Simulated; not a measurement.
# Which transitions make the dielectric constant of MoTe₂?

MoTe₂ in the hexagonal space group P6₃/mmc; a = 3.518 Å and c = 13.974 Å. The run used r²SCAN, from independent transitions between the bands, on a mesh of 9 × 9 × 2 k-points with the bands interpolated in between, with Gaussian lines of 0.17 eV full width. The field points across the optic axis.

All transitions between bands add to the electrons' share of the dielectric constant, ε∞, each weighted by the inverse of its energy.

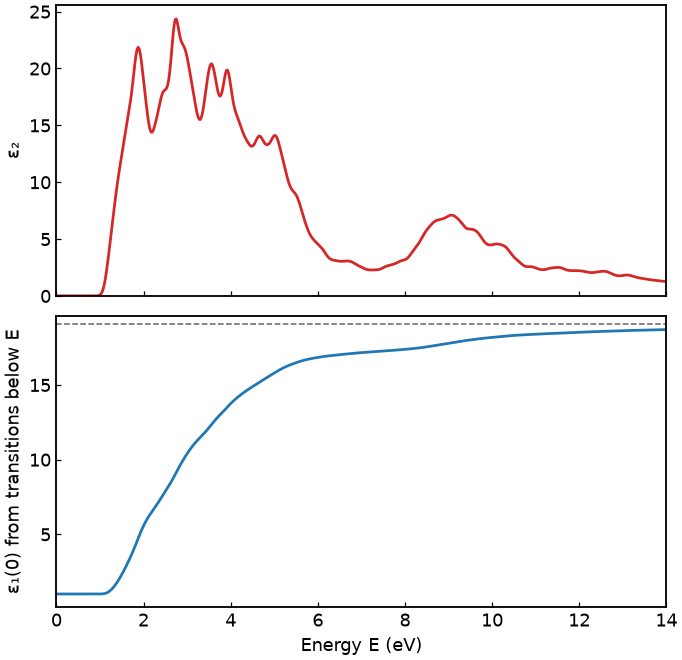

The lower curve adds up the transitions by ε₁(0) = 1 + (2/π) ∫ ε₂(E)/E dE, from zero to the energy on the axis. The dashed line marks where the run's own curve of ε₁ starts, 19.06. Half of what exceeds 1 is reached at 2.9 eV; transitions above 8 eV add 1.68. The integral ends at 18.70, so a small part comes from transitions beyond the plot. Weighted with E instead of 1/E, the same integral counts electrons: up to 14 eV it comes to 17.2 electrons for each MoTe₂.

Without local fields ε∞ as a rule comes out larger than with them. Two errors of the gap work against each other: r²SCAN as a rule makes it too small, and leaving out spin–orbit coupling, which is sizeable for Te, as a rule makes it too large.

Values given without a source come from calculations.

Cost of the run (SCF, optical response and bands, r2SCAN, Te2Mo, 6 atoms, k-mesh 7×7×2, cutoff 500 eV, dense mesh 9×9×2): 2.7 min of wall time on 4 threads of Intel Xeon at 2.70GHz, shared host.
